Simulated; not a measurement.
**C₇H₁₁FOTi: one molecule under many settings**

How do the results and run time of C₇H₁₁FOTi respond when the settings are drawn wide?

Computed with an electronic-structure code, Gaussian basis. Level: the settings change from run to run.

### Step 1. The relaxed structure

The geometry comes from an earlier relaxation with PBE0-D4 in a triple-zeta def2 set; it is a stationary point, not always the lowest conformer.

21 atoms, charge 0, spin multiplicity 1.

Atoms are counted from 1 here; the program's logs count them from 0.

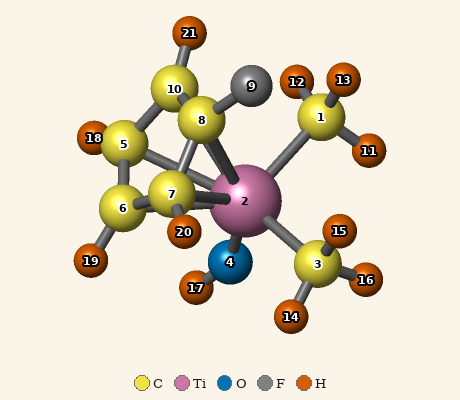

The geometry (carbon yellow, titanium pink, oxygen blue, fluorine grey, hydrogen orange); atoms are numbered from 1 in the order of the file.

### Step 2. LC-wPBE/cc-pVDZ

Options: charge -1, multiplicity 2, atoms shaken by 0.03 Å.

Input file in.yaml:

```yaml
crystal:
  periodic: [false, false, false]
  atoms:
    - {symbol: C, position_ang: [0.013567, -1.382789, -1.703310]}
    - {symbol: Ti, position_ang: [-0.508258, -0.377974, 0.053091]}
    - {symbol: C, position_ang: [0.419397, -1.543541, 1.542251]}
    - {symbol: O, position_ang: [-2.296478, -0.767259, 0.194170]}
    - {symbol: C, position_ang: [-0.663022, 1.874071, -0.547574]}
    - {symbol: C, position_ang: [-0.530122, 1.810472, 0.889855]}
    - {symbol: C, position_ang: [0.800251, 1.306484, 1.109526]}
    - {symbol: C, position_ang: [1.397076, 1.117650, -0.125774]}
    - {symbol: F, position_ang: [2.637482, 0.627367, -0.229382]}
    - {symbol: C, position_ang: [0.532073, 1.359777, -1.153955]}
    - {symbol: H, position_ang: [-0.319770, -2.408438, -1.464244]}
    - {symbol: H, position_ang: [-0.500557, -1.094156, -2.598341]}
    - {symbol: H, position_ang: [1.076143, -1.473296, -1.870892]}
    - {symbol: H, position_ang: [0.148109, -1.299819, 2.514143]}
    - {symbol: H, position_ang: [1.534508, -1.554218, 1.437722]}
    - {symbol: H, position_ang: [0.010468, -2.546491, 1.281868]}
    - {symbol: H, position_ang: [-3.080122, -0.396301, 0.302988]}
    - {symbol: H, position_ang: [-1.532328, 2.217796, -1.073825]}
    - {symbol: H, position_ang: [-1.239818, 2.065394, 1.569273]}
    - {symbol: H, position_ang: [1.258048, 1.119373, 2.058202]}
    - {symbol: H, position_ang: [0.779482, 1.290374, -2.199289]}
basis:
  gaussian: {orbitals: cc-pVDZ}
total_charge: -1
magnetization: {spin_polarized: true, initial_magnetization: 1}
hamiltonian: {xc: {name: LC-wPBE}}
output: {forces: true}
```

The run is started by

```
> dft run in.yaml --threads 4 --pin off --events-out ev --progress --plain --max-ram 66560MiB --backend cpu
```

Output, cut to the lines that bear on the results:

```text
Functional definition: LC-wPBE
  name "LC-wPBE"
  cite "Vydrov & Scuseria, J. Chem. Phys. 125, 234109 (2006) doi:10.1063/1.2409292"
  cite "Heyd & Scuseria, J. Chem. Phys. 120, 7274 (2004) doi:10.1063/1.1668634"
  cite "Ernzerhof & Perdew, J. Chem. Phys. 109, 3313 (1998) doi:10.1063/1.476928"
  cite "Perdew, Burke & Ernzerhof, Phys. Rev. Lett. 77, 3865 (1996) doi:10.1103/PhysRevLett.77.3865"
  parent pbe
[...]
2634 factors; their error is unknown
825 factors; integrals over basis functions are off by at most 1.2e-5 eV
[...]
mean field -35307.01514882 eV, -1297.5088747647 hartree, gradient 2.3e-6 eV, S^2 0.754226; 4 other end points of the search recorded, 0 dependent functions left out
[...]
reference -35307.01514884 eV, -1297.5088747653 hartree; 47, 46 occupied and 177, 178 virtual orbitals, 2634 factors
Total energy: -35307.01514884 eV, -1297.5088747653 hartree
Atom 0 at     0.013567    -1.382789    -1.703310 Å, force     0.009607    -1.094010     0.763600 eV/Å
Atom 1 at    -0.508258    -0.377974     0.053091 Å, force    -0.080499     0.833402     0.084740 eV/Å
Atom 2 at     0.419397    -1.543541     1.542251 Å, force     1.211106    -1.187542    -2.472922 eV/Å
Atom 3 at    -2.296478    -0.767259     0.194170 Å, force     4.590427    -3.047948    -0.624214 eV/Å
Atom 4 at    -0.663022     1.874071    -0.547574 Å, force     0.816972    -0.172586     1.081372 eV/Å
Atom 5 at    -0.530122     1.810472     0.889855 Å, force     3.660609    -0.772770    -4.094197 eV/Å
Atom 6 at     0.800251     1.306484     1.109526 Å, force    -1.591731     0.933967     0.541766 eV/Å
Atom 7 at     1.397076     1.117650    -0.125774 Å, force     0.730320    -0.536910     1.211165 eV/Å
Atom 8 at     2.637482     0.627367    -0.229382 Å, force     0.802815    -0.223984    -0.380320 eV/Å
Atom 9 at     0.532073     1.359777    -1.153955 Å, force    -1.449811     1.456875    -0.456703 eV/Å
Atom 10 at    -0.319770    -2.408438    -1.464244 Å, force    -0.128132    -0.192558    -0.038135 eV/Å
Atom 11 at    -0.500557    -1.094156    -2.598341 Å, force    -0.446345     0.399321    -1.104679 eV/Å
Atom 12 at     1.076143    -1.473296    -1.870892 Å, force     0.887716     0.053976    -0.358783 eV/Å
Atom 13 at     0.148109    -1.299819     2.514143 Å, force    -0.613076     0.517087     2.574545 eV/Å
Atom 14 at     1.534508    -1.554218     1.437722 Å, force    -0.509714    -0.191183     0.154817 eV/Å
Atom 15 at     0.010468    -2.546491     1.281868 Å, force     0.276768     0.058690     0.252691 eV/Å
Atom 16 at    -3.080122    -0.396301     0.302988 Å, force    -5.592026     2.624618     0.768042 eV/Å
Atom 17 at    -1.532328     2.217796    -1.073825 Å, force    -0.535920     0.061897    -0.361756 eV/Å
Atom 18 at    -1.239818     2.065394     1.569273 Å, force    -2.219568     0.757775     2.281866 eV/Å
Atom 19 at     1.258048     1.119373     2.058202 Å, force     0.309015    -0.182528     0.561216 eV/Å
Atom 20 at     0.779482     1.290374    -2.199289 Å, force    -0.128532    -0.095590    -0.384112 eV/Å
Dipole moment:    -0.128237     0.966450     0.046520 e Å
```

Run time: 73 s. Hardware: 4 threads, shared host; peak memory 1.9 GiB.

Largest force 6.225 eV/Å, ⟨S²⟩ 0.754.

### Step 3. PBE/pcseg-2

This run has D3(BJ) with three-body dispersion.

Input file in.yaml:

```yaml
crystal:
  periodic: [false, false, false]
  atoms:
    - {symbol: C, position_ang: [0.022963, -1.412119, -1.690187]}
    - {symbol: Ti, position_ang: [-0.509722, -0.374304, 0.043364]}
    - {symbol: C, position_ang: [0.408872, -1.567471, 1.491952]}
    - {symbol: O, position_ang: [-2.255492, -0.703262, 0.238943]}
    - {symbol: C, position_ang: [-0.644968, 1.875210, -0.541463]}
    - {symbol: C, position_ang: [-0.477536, 1.807793, 0.854947]}
    - {symbol: C, position_ang: [0.816545, 1.303129, 1.125533]}
    - {symbol: C, position_ang: [1.427409, 1.096491, -0.117685]}
    - {symbol: F, position_ang: [2.647762, 0.601650, -0.287892]}
    - {symbol: C, position_ang: [0.543000, 1.413381, -1.156339]}
    - {symbol: H, position_ang: [-0.336399, -2.431448, -1.503043]}
    - {symbol: H, position_ang: [-0.481669, -1.030337, -2.582368]}
    - {symbol: H, position_ang: [1.099748, -1.440176, -1.874394]}
    - {symbol: H, position_ang: [0.134776, -1.279936, 2.511067]}
    - {symbol: H, position_ang: [1.498217, -1.599422, 1.411467]}
    - {symbol: H, position_ang: [0.004522, -2.568495, 1.297889]}
    - {symbol: H, position_ang: [-3.147716, -0.388994, 0.362729]}
    - {symbol: H, position_ang: [-1.535736, 2.195167, -1.060550]}
    - {symbol: H, position_ang: [-1.217042, 2.066815, 1.597459]}
    - {symbol: H, position_ang: [1.259046, 1.114195, 2.089847]}
    - {symbol: H, position_ang: [0.743430, 1.322131, -2.211276]}
basis:
  gaussian: {orbitals: pcseg-2}
hamiltonian: {xc: {name: PBE}, dispersion: d3bjatm}
output: {forces: true}
```

The run is started by

```
> dft run in.yaml --threads 4 --pin off --events-out ev --progress --plain --max-ram 66560MiB --backend cuda --devices 0, --max-vram 37GiB
```

Output, cut to the lines that bear on the results:

```text
Functional definition: PBE
  name "PBE"
  cite "Perdew, Burke & Ernzerhof, Phys. Rev. Lett. 77, 3865 (1996) doi:10.1103/PhysRevLett.77.3865"
  parent pbe
[...]
2438 factors; their error is unknown
[...]
mean field -35304.25134358 eV, -1297.4073067955 hartree, gradient 2.4e-5 eV, S^2 0.000000; 0 other end points of the search recorded, 0 dependent functions left out
[...]
reference -35304.25140810 eV, -1297.4073091665 hartree; 46, 46 occupied and 434, 434 virtual orbitals, 2438 factors
Total energy: -35304.88715201 eV, -1297.4306723242 hartree
Atom 0 at     0.022963    -1.412119    -1.690187 Å, force     0.013590     0.024276    -0.095131 eV/Å
Atom 1 at    -0.509722    -0.374304     0.043364 Å, force     0.191764     0.041852    -0.021609 eV/Å
Atom 2 at     0.408872    -1.567471     1.491952 Å, force     0.035917     0.015141     0.091236 eV/Å
[...]
Atom 11 at    -0.481669    -1.030337    -2.582368 Å, force    -0.082995     0.064754    -0.181082 eV/Å
Atom 12 at     1.099748    -1.440176    -1.874394 Å, force     0.203875     0.006540    -0.039694 eV/Å
Atom 13 at     0.134776    -1.279936     2.511067 Å, force    -0.036834     0.045886     0.201001 eV/Å
Atom 14 at     1.498217    -1.599422     1.411467 Å, force     0.207516     0.005237    -0.009413 eV/Å
Atom 15 at     0.004522    -2.568495     1.297889 Å, force    -0.095978    -0.175306    -0.060289 eV/Å
Atom 16 at    -3.147716    -0.388994     0.362729 Å, force    -0.488326     0.181338     0.068127 eV/Å
Atom 17 at    -1.535736     2.195167    -1.060550 Å, force    -0.187637     0.066523    -0.108572 eV/Å
Atom 18 at    -1.217042     2.066815     1.597459 Å, force    -0.155960     0.053725     0.155583 eV/Å
Atom 19 at     1.259046     1.114195     2.089847 Å, force     0.091548    -0.035922     0.199571 eV/Å
Atom 20 at     0.743430     1.322131    -2.211276 Å, force     0.041494    -0.015715    -0.218096 eV/Å
Dipole moment:    -0.442524     0.407803     0.073347 e Å
```

Wall time 9 s (1 × H100 (card shared with other runs) with 4 threads, shared host); peak host memory 1.1 GiB.

Largest force 0.767 eV/Å, dipole 2.91 D.

### Step 4. BHLYP/aug-pcseg-2

This run has unrestricted orbitals, relativity set to none, the search for lower states set to off.

Changes to in.yaml since step 3:

```diff
@@ -25,4 +25,6 @@
 basis:
-  gaussian: {orbitals: pcseg-2}
-hamiltonian: {xc: {name: PBE}, dispersion: d3bjatm}
+  gaussian: {orbitals: aug-pcseg-2}
+magnetization: {spin_polarized: true, initial_magnetization: 0}
+hamiltonian: {xc: {name: BHLYP}, pseudopotentials: {relativity: none}}
+scf: {lower_state_search: off}
 output: {forces: true}
```

Launched as before.

Output:

```text
Functional definition: BHLYP
  name "BHLYP"
  cite "Becke, J. Chem. Phys. 98, 1372 (1993) doi:10.1063/1.464304"
  cite "Becke, Phys. Rev. A 38, 3098 (1988) doi:10.1103/PhysRevA.38.3098"
  cite "Lee, Yang & Parr, Phys. Rev. B 37, 785 (1988) doi:10.1103/PhysRevB.37.785"
  parameter a = 0.5
  exchange = (1 - a)*b88_x + a*exact_x
  correlation = lyp_c
these checks for a lower state are left out or cut short: stability, starts, cluster_reference, orbital_swaps, neighbouring_geometries, increment
3455 factors; their error is unknown
mean field evaluation 1: about -35293.9159 eV, gradient 7.2e1 eV
mean field evaluation 2: about -35241.3274 eV, gradient 1.6e2 eV
mean field evaluation 4: about -35314.8587 eV, gradient 1.4e1 eV
mean field evaluation 8: about -35315.6891 eV, gradient 2.6e-1 eV
mean field evaluation 16: about -35315.9001 eV, gradient 1.5e-3 eV
mean field -35315.90009565 eV, -1297.8353905384 hartree, gradient 7.6e-6 eV, S^2 0.000000; 0 other end points of the search recorded, 2 dependent functions left out
the calculation of the forces begins
reference -35315.90038322 eV, -1297.8354011061 hartree; 46, 46 occupied and 700, 700 virtual orbitals, 3455 factors
Total energy: -35315.90038322 eV, -1297.8354011061 hartree
Atom 0 at     0.022963    -1.412119    -1.690187 Å, force     0.030444    -0.289541    -0.215630 eV/Å
Atom 1 at    -0.509722    -0.374304     0.043364 Å, force     0.060689    -0.180638    -0.016369 eV/Å
Atom 2 at     0.408872    -1.567471     1.491952 Å, force     0.077325    -0.308651     0.173327 eV/Å
Atom 3 at    -2.255492    -0.703262     0.238943 Å, force    -0.678717     0.159004     0.090344 eV/Å
Atom 4 at    -0.644968     1.875210    -0.541463 Å, force     0.024267     0.078879     0.038466 eV/Å
Atom 5 at    -0.477536     1.807793     0.854947 Å, force     0.015739     0.082380    -0.035339 eV/Å
Atom 6 at     0.816545     1.303129     1.125533 Å, force     0.086345     0.113082    -0.110259 eV/Å
Atom 7 at     1.427409     1.096491    -0.117685 Å, force    -0.233083     0.101644     0.032579 eV/Å
Atom 8 at     2.647762     0.601650    -0.287892 Å, force    -0.231673     0.099988     0.032632 eV/Å
Atom 9 at     0.543000     1.413381    -1.156339 Å, force     0.111520     0.103113     0.097199 eV/Å
Atom 10 at    -0.336399    -2.431448    -1.503043 Å, force     0.127545     0.276186    -0.099881 eV/Å
Atom 11 at    -0.481669    -1.030337    -2.582368 Å, force     0.145012    -0.110762     0.262114 eV/Å
Atom 12 at     1.099748    -1.440176    -1.874394 Å, force    -0.323640    -0.009715     0.045898 eV/Å
Atom 13 at     0.134776    -1.279936     2.511067 Å, force     0.077475    -0.083160    -0.298518 eV/Å
Atom 14 at     1.498217    -1.599422     1.411467 Å, force    -0.325367    -0.009377     0.031574 eV/Å
Atom 15 at     0.004522    -2.568495     1.297889 Å, force     0.150664     0.266881     0.093090 eV/Å
Atom 16 at    -3.147716    -0.388994     0.362729 Å, force     0.532994    -0.215756    -0.075388 eV/Å
Atom 17 at    -1.535736     2.195167    -1.060550 Å, force     0.310944    -0.099341     0.181479 eV/Å
Atom 18 at    -1.217042     2.066815     1.597459 Å, force     0.258217    -0.078229    -0.258292 eV/Å
Atom 19 at     1.259046     1.114195     2.089847 Å, force    -0.151242     0.069331    -0.342191 eV/Å
Atom 20 at     0.743430     1.322131    -2.211276 Å, force    -0.065460     0.034680     0.373165 eV/Å
Dipole moment:    -0.429162     0.460982     0.074258 e Å
Checks for a lower state left out: stability, starts, cluster_reference, orbital_swaps, neighbouring_geometries, increment
```

Wall time 19 s (1 × H100 (card shared with other runs) with 4 threads, shared host); peak host memory 1.8 GiB.

Largest force 0.703 eV/Å, dipole 3.05 D, ⟨S²⟩ 0.000.

### Step 5. PBEsol/def2-TZVP

Options: unrestricted orbitals, atoms shaken by 0.03 Å, D3(BJ) dispersion, high accuracy.

Input file in.yaml:

```yaml
crystal:
  periodic: [false, false, false]
  atoms:
    - {symbol: C, position_ang: [0.010419, -1.404247, -1.709950]}
    - {symbol: Ti, position_ang: [-0.523111, -0.343456, 0.050472]}
    - {symbol: C, position_ang: [0.356581, -1.511036, 1.461570]}
    - {symbol: O, position_ang: [-2.237748, -0.707066, 0.235657]}
    - {symbol: C, position_ang: [-0.639886, 1.866070, -0.509847]}
    - {symbol: C, position_ang: [-0.460406, 1.764913, 0.898589]}
    - {symbol: C, position_ang: [0.827826, 1.327376, 1.155063]}
    - {symbol: C, position_ang: [1.403132, 1.102313, -0.120002]}
    - {symbol: F, position_ang: [2.665989, 0.582845, -0.271813]}
    - {symbol: C, position_ang: [0.544010, 1.444286, -1.158760]}
    - {symbol: H, position_ang: [-0.355903, -2.433943, -1.485681]}
    - {symbol: H, position_ang: [-0.438439, -0.978072, -2.569389]}
    - {symbol: H, position_ang: [1.091024, -1.432020, -1.828721]}
    - {symbol: H, position_ang: [0.116041, -1.237045, 2.489563]}
    - {symbol: H, position_ang: [1.449758, -1.622283, 1.431342]}
    - {symbol: H, position_ang: [-0.007306, -2.586767, 1.320483]}
    - {symbol: H, position_ang: [-3.133745, -0.399710, 0.345599]}
    - {symbol: H, position_ang: [-1.603047, 2.224012, -1.023837]}
    - {symbol: H, position_ang: [-1.271944, 2.030373, 1.530138]}
    - {symbol: H, position_ang: [1.254380, 1.104535, 2.042690]}
    - {symbol: H, position_ang: [0.726108, 1.286223, -2.239078]}
basis:
  gaussian: {orbitals: def2-TZVP}
magnetization: {spin_polarized: true, initial_magnetization: 0}
hamiltonian: {xc: {name: PBEsol}, dispersion: d3bj}
accuracy: high
output: {forces: true}
```

Launched as before.

Output, cut to the lines that bear on the results:

```text
Functional definition: PBEsol
  name "PBEsol"
  cite "Perdew et al., Phys. Rev. Lett. 100, 136406 (2008) doi:10.1103/PhysRevLett.100.136406"
  cite "Perdew, Burke & Ernzerhof, Phys. Rev. Lett. 77, 3865 (1996) doi:10.1103/PhysRevLett.77.3865"
  parent pbesol
[...]
7322 factors; integrals over basis functions are off by at most 5.0e-8 eV
[...]
mean field -35230.64546114 eV, -1294.7023405077 hartree, gradient 3.3e-8 eV, S^2 0.000000; 0 other end points of the search recorded, 0 dependent functions left out
[...]
reference -35230.64546668 eV, -1294.7023407111 hartree; 46, 46 occupied and 344, 344 virtual orbitals, 7322 factors
Total energy: -35230.92973423 eV, -1294.7127873511 hartree
Atom 0 at     0.010419    -1.404247    -1.709950 Å, force     0.221570    -0.468803     1.741370 eV/Å
Atom 1 at    -0.523111    -0.343456     0.050472 Å, force     0.501388    -0.222516    -0.786132 eV/Å
[...]
Atom 11 at    -0.438439    -0.978072    -2.569389 Å, force    -0.723718     0.376609    -1.288638 eV/Å
Atom 12 at     1.091024    -1.432020    -1.828721 Å, force     0.507047    -0.009979    -0.097799 eV/Å
Atom 13 at     0.116041    -1.237045     2.489563 Å, force    -0.231405     0.154055     0.447401 eV/Å
Atom 14 at     1.449758    -1.622283     1.431342 Å, force     0.274921     0.281106    -0.140847 eV/Å
Atom 15 at    -0.007306    -2.586767     1.320483 Å, force    -0.046040     1.007836    -0.021937 eV/Å
Atom 16 at    -3.133745    -0.399710     0.345599 Å, force    -0.733668     0.185871     0.086451 eV/Å
Atom 17 at    -1.603047     2.224012    -1.023837 Å, force     1.419613    -0.572774     0.721040 eV/Å
Atom 18 at    -1.271944     2.030373     1.530138 Å, force    -0.469812     0.180182     1.090015 eV/Å
Atom 19 at     1.254380     1.104535     2.042690 Å, force     1.475839    -0.689293     2.982260 eV/Å
Atom 20 at     0.726108     1.286223    -2.239078 Å, force    -0.071115     0.243354     0.596839 eV/Å
Dipole moment:    -0.500661     0.392598     0.112615 e Å
```

Run time: 21 s. Hardware: 1 × H100 (card shared with other runs) with 4 threads, shared host; peak host memory 1.9 GiB.

Largest force 3.398 eV/Å, dipole 3.10 D, ⟨S²⟩ 0.000.

### Step 6. B2PLYP/def2-TZVPD

Input file in.yaml:

```yaml
crystal:
  periodic: [false, false, false]
  atoms:
    - {symbol: C, position_ang: [0.022963, -1.412119, -1.690187]}
    - {symbol: Ti, position_ang: [-0.509722, -0.374304, 0.043364]}
    - {symbol: C, position_ang: [0.408872, -1.567471, 1.491952]}
    - {symbol: O, position_ang: [-2.255492, -0.703262, 0.238943]}
    - {symbol: C, position_ang: [-0.644968, 1.875210, -0.541463]}
    - {symbol: C, position_ang: [-0.477536, 1.807793, 0.854947]}
    - {symbol: C, position_ang: [0.816545, 1.303129, 1.125533]}
    - {symbol: C, position_ang: [1.427409, 1.096491, -0.117685]}
    - {symbol: F, position_ang: [2.647762, 0.601650, -0.287892]}
    - {symbol: C, position_ang: [0.543000, 1.413381, -1.156339]}
    - {symbol: H, position_ang: [-0.336399, -2.431448, -1.503043]}
    - {symbol: H, position_ang: [-0.481669, -1.030337, -2.582368]}
    - {symbol: H, position_ang: [1.099748, -1.440176, -1.874394]}
    - {symbol: H, position_ang: [0.134776, -1.279936, 2.511067]}
    - {symbol: H, position_ang: [1.498217, -1.599422, 1.411467]}
    - {symbol: H, position_ang: [0.004522, -2.568495, 1.297889]}
    - {symbol: H, position_ang: [-3.147716, -0.388994, 0.362729]}
    - {symbol: H, position_ang: [-1.535736, 2.195167, -1.060550]}
    - {symbol: H, position_ang: [-1.217042, 2.066815, 1.597459]}
    - {symbol: H, position_ang: [1.259046, 1.114195, 2.089847]}
    - {symbol: H, position_ang: [0.743430, 1.322131, -2.211276]}
basis:
  gaussian: {orbitals: def2-TZVPD}
hamiltonian: {xc: {name: B2PLYP}}
```

Launched as before.

Output, cut to the lines that bear on the results:

```text
Functional definition: B2PLYP
  name "B2PLYP"
  cite "Grimme, J. Chem. Phys. 124, 034108 (2006) doi:10.1063/1.2148954"
  cite "Becke, Phys. Rev. A 38, 3098 (1988) doi:10.1103/PhysRevA.38.3098"
  cite "Lee, Yang & Parr, Phys. Rev. B 37, 785 (1988) doi:10.1103/PhysRevB.37.785"
[...]
3402 factors; integrals over basis functions are off by at most 1.0e-3 eV
[...]
mean field -35290.85477783 eV, -1296.9149920848 hartree, gradient 9.2e-6 eV, S^2 0.000000; 0 other end points of the search recorded, 0 dependent functions left out
14 core orbitals not correlated: weight in the atoms' cores, before any rotation towards them, 1.000 or more for the frozen orbitals, at most 0.000 for the correlated occupied ones
reference -35290.85502514 eV, -1296.9150011730 hartree; 32, 32 occupied and 440, 440 virtual orbitals, 3402 factors
second order -69.23059003 eV of doubles, -0.00000000 eV of singles
Total energy: -35309.54728444 eV, -1297.6019290325 hartree
```

Wall time 12 s (1 × H100 (card shared with other runs) with 4 threads, shared host); peak host memory 3.6 GiB.

[end of part 1 of 2]

Hardware for the timed runs behind this: 4 threads (processor not recorded), plus one NVIDIA H100 GPU for 4 of the runs. Some GPUs were shared with other jobs. The program was a development build.
